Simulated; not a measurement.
**Charge state 0 of Zr_Si in SiC (F-43m)**

Aim: the structure, spin and electronic states of Zr_Si in SiC (F-43m) with charge 0. The model is a cell of 54 host atoms with 1 Si taken out and 1 Zr put in.

Calculated with an electronic-structure code; plane-wave PAW DFT, r2SCAN; relaxation and single points of a defect supercell.

### 1. The starting structure

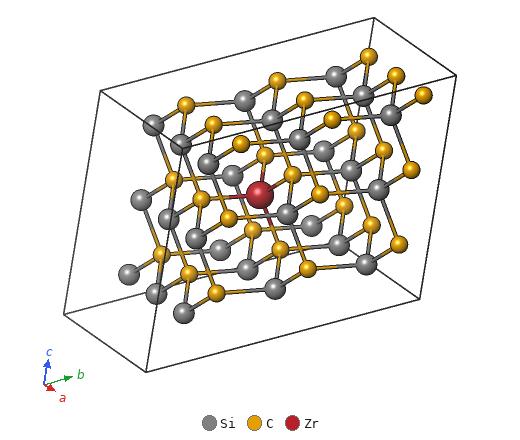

The starting structure, seen slightly off an axis (silicon grey, carbon orange, zirconium red).

The cell holds 54 atoms: 26 Si, 27 C and 1 Zr. Cell: a = 9.242 Å, b = 9.242 Å, c = 9.242 Å, α = 60.0°, β = 60.0°, γ = 60.0°. It derives from SiC (space group F-43m). Nearest the centre at fractional (0.333, 0.667, 0.667): Zr35 at 0.00 Å, C30 at 1.89 Å, C34 at 1.89 Å, C36 at 1.89 Å, C18 at 1.89 Å, Si25 at 3.08 Å, Si23 at 3.08 Å, Si13 at 3.08 Å.

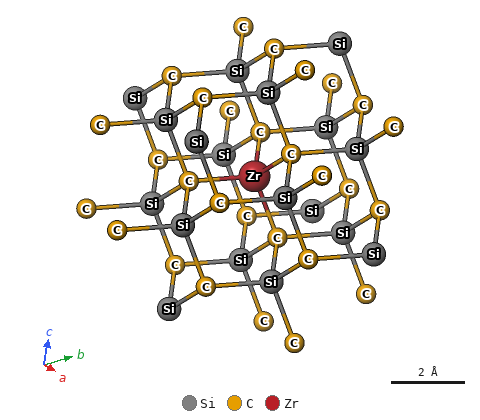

The atoms within 5 Å of the centre.

Known beforehand: the electronic dielectric constant, 7.06, and the static one, 10.43, computed on the host (DFPT, PBEsol, on the r2SCAN cell), and a cell off the functional's own equilibrium shifts the ionic part.

The cell's shortest repeat is 9.2 Å.

### 2. Relaxing the atoms, r2SCAN

Each atom starts 0.05 Å or so off its site in a random direction: a symmetric start keeps its symmetry, and would miss off-centre moves and Jahn–Teller distortions. Forces are taken on a 2×2×2 shifted mesh.

Input file q0.relax/input.yaml:

```yaml
crystal:
  lattice:
    - [0.0, 6.53488873, 6.53488873]
    - [6.53488873, 0.0, 6.53488873]
    - [6.53488873, 6.53488873, 0.0]
  atoms:
    - { symbol: Si, position: [0.0, 0.0, 0.0] }
    - { symbol: C, position: [0.08333333, 0.08333333, 0.08333333] }
    - { symbol: Si, position: [0.0, 0.0, 0.33333333] }
    - { symbol: C, position: [0.08333333, 0.08333333, 0.41666667] }
    - { symbol: Si, position: [0.0, 0.0, 0.66666667] }
    - { symbol: C, position: [0.08333333, 0.08333333, 0.75] }
    - { symbol: Si, position: [0.0, 0.33333333, 0.0] }
    - { symbol: C, position: [0.08333333, 0.41666667, 0.08333333] }
    - { symbol: Si, position: [0.0, 0.33333333, 0.33333333] }
    - { symbol: C, position: [0.08333333, 0.41666667, 0.41666667] }
    - { symbol: Si, position: [0.0, 0.33333333, 0.66666667] }
    - { symbol: C, position: [0.08333333, 0.41666667, 0.75] }
    - { symbol: Si, position: [0.0, 0.66666667, 0.0] }
    - { symbol: C, position: [0.08333333, 0.75, 0.08333333] }
    - { symbol: Si, position: [0.0, 0.66666667, 0.33333333] }
    - { symbol: C, position: [0.08333333, 0.75, 0.41666667] }
    - { symbol: Si, position: [0.0, 0.66666667, 0.66666667] }
    - { symbol: C, position: [0.08333333, 0.75, 0.75] }
    - { symbol: Si, position: [0.33333333, 0.0, 0.0] }
    - { symbol: C, position: [0.41666667, 0.08333333, 0.08333333] }
    - { symbol: Si, position: [0.33333333, 0.0, 0.33333333] }
    - { symbol: C, position: [0.41666667, 0.08333333, 0.41666667] }
    - { symbol: Si, position: [0.33333333, 0.0, 0.66666667] }
    - { symbol: C, position: [0.41666667, 0.08333333, 0.75] }
    - { symbol: Si, position: [0.33333333, 0.33333333, 0.0] }
    - { symbol: C, position: [0.41666667, 0.41666667, 0.08333333] }
    - { symbol: Si, position: [0.33333333, 0.33333333, 0.33333333] }
    - { symbol: C, position: [0.41666667, 0.41666667, 0.41666667] }
    - { symbol: Si, position: [0.33333333, 0.33333333, 0.66666667] }
    - { symbol: C, position: [0.41666667, 0.41666667, 0.75] }
    - { symbol: Si, position: [0.33333333, 0.66666667, 0.0] }
    - { symbol: C, position: [0.41666667, 0.75, 0.08333333] }
    - { symbol: Si, position: [0.33333333, 0.66666667, 0.33333333] }
    - { symbol: C, position: [0.41666667, 0.75, 0.41666667] }
    - { symbol: Zr, position: [0.33333333, 0.66666667, 0.66666667] }
    - { symbol: C, position: [0.41666667, 0.75, 0.75] }
    - { symbol: Si, position: [0.66666667, 0.0, 0.0] }
    - { symbol: C, position: [0.75, 0.08333333, 0.08333333] }
    - { symbol: Si, position: [0.66666667, 0.0, 0.33333333] }
    - { symbol: C, position: [0.75, 0.08333333, 0.41666667] }
    - { symbol: Si, position: [0.66666667, 0.0, 0.66666667] }
    - { symbol: C, position: [0.75, 0.08333333, 0.75] }
    - { symbol: Si, position: [0.66666667, 0.33333333, 0.0] }
    - { symbol: C, position: [0.75, 0.41666667, 0.08333333] }
    - { symbol: Si, position: [0.66666667, 0.33333333, 0.33333333] }
    - { symbol: C, position: [0.75, 0.41666667, 0.41666667] }
    - { symbol: Si, position: [0.66666667, 0.33333333, 0.66666667] }
    - { symbol: C, position: [0.75, 0.41666667, 0.75] }
    - { symbol: Si, position: [0.66666667, 0.66666667, 0.0] }
    - { symbol: C, position: [0.75, 0.75, 0.08333333] }
    - { symbol: Si, position: [0.66666667, 0.66666667, 0.33333333] }
    - { symbol: C, position: [0.75, 0.75, 0.41666667] }
    - { symbol: Si, position: [0.66666667, 0.66666667, 0.66666667] }
    - { symbol: C, position: [0.75, 0.75, 0.75] }
  host:
    repeats: [3, 3, 3]
    atoms:
      - { symbol: Si, position: [0.0, 0.0, 0.0] }
      - { symbol: C, position: [0.25, 0.25, 0.25] }
basis:
  ecutwfc: 500
  xc_grid: 2
hamiltonian:
  xc: r2scan
  pseudopotentials: { kind: paw, paw: { folder: soft_1 } }
kpoints:
  mp_grid: { grid: [2, 2, 2], shift: [0.5, 0.5, 0.5] }
scf:
  occupations: { method: fixed }
  max_iter: 100
output:
  forces: true
  charged_corrections:
    epsilon: 7.06
    static_epsilon: 10.43
    defect_position: [0.333333, 0.666667, 0.666667]
relax:
  f_tol: 0.02
  max_steps: 80
  random_displacement: { amplitude: 0.05, seed: 3151 }
checkpoint:
  write: "../q0.relax.run"
  compress: false
  write_wavefunctions: true
  write_every: 100000
```

Launch:

```
$ dft run input.yaml --threads 4 --pin off --max-ram 7536MiB --backend cpu --events-out ev --progress --plain --runs-dir out
```

Numbers of over 12 decimals in the logs are rounded to 6 here.

The program printed:

```text
[... repeated set-up lines and file paths are left out, and long positions are rounded to six places ...]
Engine: dft, aarch64-unknown-linux-gnu
Pseudopotentials: kind: paw
Pseudopotential: Si, paw, valence charge 4, recommended cutoff 500 eV (meta_gga), soft_1/Si.paw
Pseudopotential: C, paw, valence charge 4, recommended cutoff 500 eV (meta_gga), soft_1/C.paw
Pseudopotential: Zr, paw, valence charge 12, recommended cutoff 500 eV (meta_gga), soft_1/Zr.paw
Functional definition: r2SCAN
  parameter k0 = 0.174
  parameter k1 = 0.065
  parameter a1 = 4.9479
  exchange = r2scan_x(k0 = k0, k1 = k1, a1 = a1)
  correlation = r2scan_c
Crystal: 54 atoms, lattice volume = 558.142 Å³
Basis set: ecut = 500 eV, 14163 PW (Γ), exchange–correlation on 144×144×144 points (8 copies of the dense FFT grid, shifted against one another)
Bands: 166, of which v1, the nominal top of the filled ones, is band 112 counted from 1 (111 counted from 0)
Symmetry: 1 space group operations
k-points: 4 of 8 (time reversal used)
Non-local potential: Si, projectors of the file, l = 0: 2, l = 1: 2, l = 2: 1
Non-local potential: C, projectors of the file, l = 0: 2, l = 1: 2, l = 2: 1
Non-local potential: Zr, projectors of the file, l = 0: 3, l = 1: 2, l = 2: 2, l = 3: 1
PAW form: soft (Blöchl's): semilocal exchange-correlation on the pseudo side does not see the compensation charge
PAW frozen core: Si, regenerated for the run's functional (the file was generated under x = pbe(κ = 0.804, μ = 0.219515), c = pbe(β = 0.066725))
PAW frozen core: C, regenerated for the run's functional (the file was generated under x = pbe(κ = 0.804, μ = 0.219515), c = pbe(β = 0.066725))
PAW frozen core: Zr, regenerated for the run's functional (the file was generated under x = pbe(κ = 0.804, μ = 0.219515), c = pbe(β = 0.066725))
PAW one-centre angular grid: Si, 302 points (default); XC on 160 Gauss nodes
PAW one-centre angular grid: C, 302 points (default); XC on 219 of its mesh's 2255 points in the sphere
PAW one-centre angular grid: Zr, 590 points (default); XC on 160 Gauss nodes
Initial density: superposition of atomic densities (chi_scale 0.1, normalization cell, long waves kept (reshape's long-wave potential 0.16 eV rms))
Initial wavefunctions: pseudopotential atomic-orbital guess
Functional: x = r2scan, c = r2scan; τ floored in thin density (d = 2e-4 eV/Å³)
SCF iter   1: F=—  HF=-27650.513025 eV  |F-HF|=—  |Δ(HF+E_count)|=         —  Δρ=1.37e-1  dr2=1.40e2  dr2_τ=1.48e1  ethr=3.10e-3  ⟨swp⟩=5.0  Hψ=2299  notcnv=0  defer=205
preconditioner: auto → Resta (q_TF=auto, 2.343 Å⁻¹)  ε∞=4.0  [insulator: Δε(μ)=2.655 eV  Ē_g=13.300 eV  n_scr=112 (ndim 8)  ℏωp=23.1 eV  f_vac=0.000  ε∞_Penn≈4.0]
SCF iter   2: F=—  HF=-27615.052265 eV  |F-HF|=—  |Δ(HF+E_count)|=    3.55e1  Δρ=5.13e-2  dr2=1.58e1  dr2_τ=1.44e0  ethr=3.10e-3  ⟨swp⟩=4.8  Hψ=1512  notcnv=0  defer=205
SCF iter   3: F=—  HF=-27615.212057 eV  |F-HF|=—  |Δ(HF+E_count)|=   1.60e-1  Δρ=1.84e-2  dr2=1.28e0  dr2_τ=4.96e-2  ethr=3.10e-3  ⟨swp⟩=3.0  Hψ=1129  notcnv=0  defer=200
SCF iter   4: F=—  HF=-27615.481234 eV  |F-HF|=—  |Δ(HF+E_count)|=   2.69e-1  Δρ=2.95e-3  dr2=5.79e-2  dr2_τ=1.06e-2  ethr=5.72e-4  ⟨swp⟩=3.0  Hψ=1100  notcnv=0  defer=204
SCF iter   5: F=—  HF=-27615.474842 eV  |F-HF|=—  |Δ(HF+E_count)|=   6.39e-3  Δρ=7.71e-4  dr2=2.26e-3  dr2_τ=2.79e-4  ethr=2.58e-5  ⟨swp⟩=3.0  Hψ=937  notcnv=0  defer=208
SCF iter   6: F=—  HF=-27615.475512 eV  |F-HF|=—  |Δ(HF+E_count)|=   6.70e-4  Δρ=1.75e-4  dr2=1.71e-4  dr2_τ=2.47e-5  ethr=1.01e-6  ⟨swp⟩=2.0  Hψ=996  notcnv=0  defer=208
SCF iter   7: F=—  HF=-27615.475514 eV  |F-HF|=—  |Δ(HF+E_count)|=   2.49e-6  Δρ=4.74e-5  dr2=1.20e-5  dr2_τ=1.25e-6  ethr=7.63e-8  ⟨swp⟩=2.0  Hψ=910  notcnv=0  defer=208
SCF iter   8: F=-27615.475514 eV  HF=-27615.475514 eV  |F-HF|=1.29e-7  |Δ(HF+E_count)|=   3.19e-7  Δρ=1.01e-5  dr2=5.78e-7  dr2_τ=8.93e-8  ethr=4.46e-9  ⟨swp⟩=4.0  Hψ=1900  notcnv=0
SCF 1 converged in 8 iterations: F = -27615.475514 eV  dr2 = 5.78e-7
  greatest PAW one-centre occupation: 1.008 electrons in one spin orbital (limit 2), on the Zr atom at site 34 (counted from 0), in its partial waves of l = 0
relax step   1: F+E_penalty+E_count = -27615.47551396 eV  Δ(F+E_penalty+E_count) = +0.000e0 eV  max|allowed force component| = 5.293e0 eV/Å  Δτ_max = 0.0000 Å  (8 SCF iters, dr2 threshold 1.00e-5 eV, accepted)
[... the SCF cycles and remarks between the steps are left out from here to the last step ...]
relax step   2: F+E_penalty+E_count = -27619.04546345 eV  Δ(F+E_penalty+E_count) = -3.570e0 eV  max|allowed force component| = 1.401e0 eV/Å  Δτ_max = 0.1862 Å  (6 SCF iters, dr2 threshold 1.00e-4 eV, accepted)
relax step   3: F+E_penalty+E_count = -27619.56352281 eV  Δ(F+E_penalty+E_count) = -5.181e-1 eV  max|allowed force component| = 1.576e-1 eV/Å  Δτ_max = 0.0490 Å  (5 SCF iters, dr2 threshold 1.00e-4 eV, accepted)
relax step   4: F+E_penalty+E_count = -27619.57124540 eV  Δ(F+E_penalty+E_count) = -7.723e-3 eV  max|allowed force component| = 8.914e-3 eV/Å  Δτ_max = 0.0058 Å  (5 SCF iters, dr2 threshold 1.55e-6 eV, accepted)
iter 1 solved again at ethr=1.53e-10 eV; its pass at ethr=3.10e-3 eV (dr2=3.43e-7 eV) is discarded
SCF iter   1: F=—  HF=-27619.571245 eV  |F-HF|=—  |Δ(HF+E_count)|=         —  Δρ=7.59e-6  dr2=3.43e-7  dr2_τ=4.89e-8  ethr=1.53e-10  ⟨swp⟩=1.0  Hψ=1564  notcnv=0  defer=207
SCF iter   2: F=-27619.571246 eV  HF=-27619.571245 eV  |F-HF|=2.92e-8  |Δ(HF+E_count)|=   4.73e-9  Δρ=3.48e-6  dr2=6.01e-8  dr2_τ=4.53e-9  ethr=4.46e-11  ⟨swp⟩=3.0  Hψ=2261  notcnv=0
SCF 5 converged in 2 iterations: F = -27619.571246 eV  dr2 = 6.01e-8
relax step   5: F+E_penalty+E_count = -27619.57124551 eV  Δ(F+E_penalty+E_count) = -1.151e-7 eV  max|allowed force component| = 8.853e-3 eV/Å  Δτ_max = 0.0000 Å  (2 SCF iters, accepted)
NSCF: frozen V_eff on 4 k-points
the band table was solved once a step of the walk had ended and its energy, with any forces and stress, was formed, with the checks that follow a solve (3838 applications of the Hamiltonian). They found nothing against the state; [...]
iter 1 solved again at ethr=2.67e-11 eV; its pass at ethr=3.10e-3 eV (dr2=5.99e-8 eV) is discarded
SCF iter   1: F=—  HF=-27619.571245 eV  |F-HF|=—  |Δ(HF+E_count)|=         —  Δρ=3.48e-6  dr2=6.00e-8  dr2_τ=4.54e-9  ethr=2.67e-11  ⟨swp⟩=1.0  Hψ=1844  notcnv=0
SCF iter   2: F=-27619.571246 eV  HF=-27619.571246 eV  |F-HF|=1.32e-8  |Δ(HF+E_count)|=   2.17e-8  Δρ=2.18e-6  dr2=2.40e-8  dr2_τ=4.90e-10  ethr=2.67e-11  ⟨swp⟩=3.0  Hψ=1540  notcnv=0
SCF 6 converged in 2 iterations: F = -27619.571246 eV  dr2 = 2.40e-8
NSCF: frozen V_eff on 4 k-points
the band table was solved once a step of the walk had ended and its energy, with any forces and stress, was formed, with the checks that follow a solve (2487 applications of the Hamiltonian). They found nothing against the state; [...]
SCF converged after 2 iterations
Free energy (F): -27619.571246 eV
Harris-Foulkes:  -27619.571246 eV  (|F-HF|=1.32e-8)
Internal energy: -27619.571246 eV  (E = F + TS)
E sigma→0 (E₀):  -27619.571246 eV
Fermi energy:    9.585407 eV
--- Per-component energies (eV) ---
  E_band       = 600.939032
  E_kinetic    = 3909.259069
  E_local      = -3410.493740  (includes V_loc(G=0)·N_el)
  E_nonlocal   = 1245.981845
  E_hartree    = 1194.881820
  E_xc         = -2841.774592
  E_vxc        = -3341.462280  (∫ρ·V_xc dr)
  E_paw        = -19203.165942  (= ΣΔE_a)
  E_vpaw       = -350.259298  (= ΣTr[D̂ρ^β])
  E_aug_tail   = 0.000368  (compensation charges beyond the density's cutoff)
  E_vtau       = 158.149172  (kinetic-family band-sum trace: ∫τ·v_τ [+ j·A + Jᵃ·Aᵃ] dr)
  E_ewald      = -8511.439176
  E_core_change = -2.820897  (= ΣΔE_core)
  E_smearing   = -0.000000  (= −TS)
  E_closure    = -0.000000  (closes the sum)
  Σ components = -27619.571246   (vs F -27619.571246, Δ=0.00e0)
--- Forces (eV/Å), atoms counted from 1 ---
  atom   1  Si    -0.00175737     0.00005255     0.00015012
  atom   2  C      0.00048658     0.00096598    -0.00119752
  [... 2 atoms left out ...]
  atom   5  Si     0.00181014    -0.00356075     0.00189083
  [... 7 atoms left out ...]
  atom  13  Si     0.00282673    -0.00316420    -0.00347243
  [... 4 atoms left out ...]
  atom  18  C      0.00082143    -0.00291940    -0.00254146
  [... 4 atoms left out ...]
  atom  23  Si    -0.00325731    -0.00312144    -0.00036058
  [... 6 atoms left out ...]
  atom  30  C     -0.00346283    -0.00023506    -0.00327528
  atom  31  Si    -0.00098355    -0.00021313     0.00047536
  [... 2 atoms left out ...]
  atom  34  C     -0.00270337    -0.00068028    -0.00016446
  atom  35  Zr     0.00748977     0.00882869     0.00466849
  atom  36  C      0.00072540     0.00137849     0.00186366
  [... 16 atoms left out ...]
  atom  53  Si     0.00063584    -0.00261834    -0.00068560
  [... 1 atom left out ...]
  max |Σ_I F_I| component: 2.00e-3 eV/Å
--- Band table (eV) ---
  k-point 0: bands = ["-39.0182", "-16.6763", "-16.6762", "-16.6746", [... 158 left out ...] "18.2924", "18.4695", "18.4697", "18.6387"]
  k-point 1: bands = ["-39.0182", "-16.6763", "-16.6762", "-16.6746", [... 158 left out ...] "18.3342", "18.3524", "18.3900", "18.4680"]
  [... further k-points left out ...]
--- Relaxed structure (5 steps of the walk, 5 accepted, 0 SCFs on fresh bases) ---
  F+E_penalty+E_count = -27619.57124551 eV   max|allowed force component| = 8.853e-3 eV/Å
  atoms:
    - { symbol: Si, position: [-9.981243385000162e-5, 0.001200, -0.000504] }
    - { symbol: C, position: [0.083320, 0.084533, 0.082830] }
    [... 2 atoms left out ...]
    - { symbol: Si, position: [-0.003866, 0.003621, 0.666842] }
    [... 7 atoms left out ...]
    - { symbol: Si, position: [-0.003847, 0.668499, 0.001965] }
    [... 4 atoms left out ...]
    - { symbol: C, position: [0.056595, 0.760073, 0.758410] }
    [... 4 atoms left out ...]
    - { symbol: Si, position: [0.333945, 0.003719, 0.666906] }
    [... 6 atoms left out ...]
    - { symbol: C, position: [0.425435, 0.391271, 0.758405] }
    - { symbol: Si, position: [0.333936, 0.668598, 0.002020] }
    [... 2 atoms left out ...]
    - { symbol: C, position: [0.425444, 0.760100, 0.389539] }
    - { symbol: Zr, position: [0.333358, 0.668040, 0.666294] }
    - { symbol: C, position: [0.425607, 0.760254, 0.758554] }
    [... 16 atoms left out ...]
    - { symbol: Si, position: [0.669082, 0.668570, 0.666898] }
    [... 1 atom left out ...]
```

Wall time 2.2 min (4 threads of Arm Neoverse V1, shared host); peak memory 2.8 GiB; 8.5 min of CPU time.

Step by step:

```tsv
step	energy less that of the first step (eV)	largest force component (eV/Å)
1	0.0000	5.2934
2	-3.5699	1.4008
3	-4.0880	0.1576
4	-4.0957	0.0089
5	-4.0957	0.0089
```

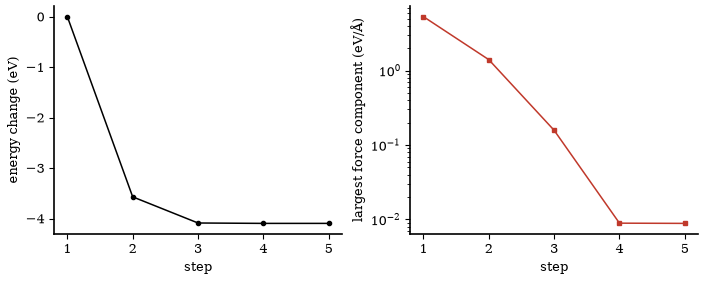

Energy and largest force along the relaxation.

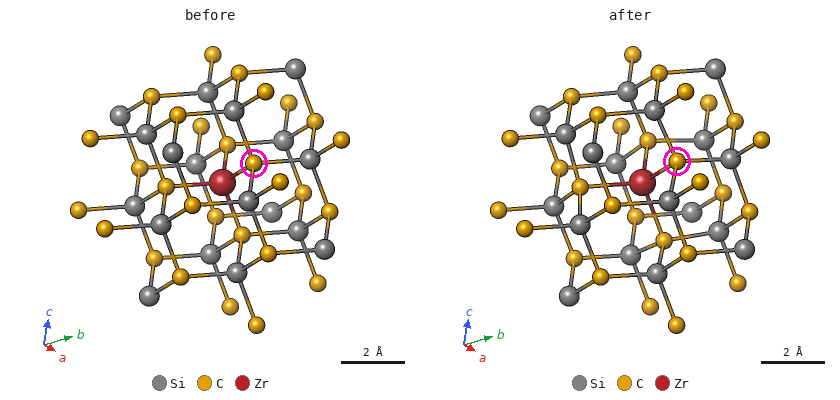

Before and after: the atoms that start within 5 Å of the centre. C36, which moves most, is ringed if it is among them.

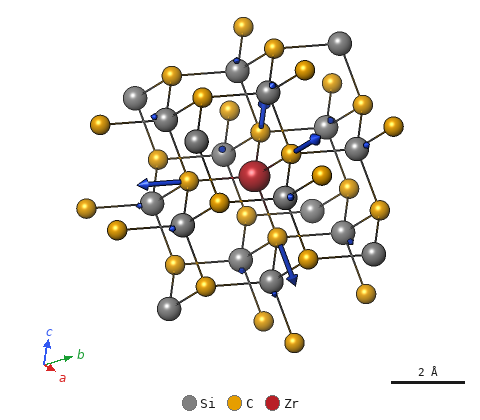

Displacements in the relaxation from the typed sites near the centre, exaggerated, the mean shift taken out; the longest in the cell stands for 0.20 Å.

The atoms that moved most (Å, from the sites as typed, ahead of the random displacement, the mean shift of all atoms taken out):

```tsv
atom	dx	dy	dz	length
C36	0.118	0.118	0.118	0.204
C34	-0.116	-0.116	0.116	0.201
C18	0.116	-0.116	-0.116	0.201
C30	-0.116	0.116	-0.116	0.201
Si23	0.021	0.009	0.021	0.031
Si53	0.009	0.021	0.021	0.031
Si31	0.021	0.021	0.009	0.031
Si5	0.020	-0.021	-0.009	0.030
```

The largest force component ends at 0.0089 eV/Å, within the tolerance of 0.02 eV/Å. The energy fell by 4.10 eV, counted from the randomly displaced start.

Neighbours of Zr35 at the end:

```tsv
atom	distance (Å)
C36	2.088
C34	2.088
C18	2.088
C30	2.088
Si23	3.108
Si53	3.108
Si31	3.108
Si21	3.109
Si5	3.109
Si51	3.109
Si47	3.109
Si13	3.109
Si25	3.109
Si33	3.111
Si29	3.111
Si17	3.111
```

(Part 1 of 2 ends here.)

[Logs are printed without paths, hosts, clocks, repeated set-up lines and the standing remarks that a program may print on its own settings, such as how far it seeks lower states.]

[Hosts, paths, dates, database ids (printed as entryN), source tags and the programs' standing remarks are cut or masked in the printed files.]

[A defect's name tells the site on which it was built; relaxed atoms can leave that site.]

[For some hosts the program warned that the k-mesh of the response run may be too coarse for force constants and the static dielectric constant; such warnings are not shown here.]
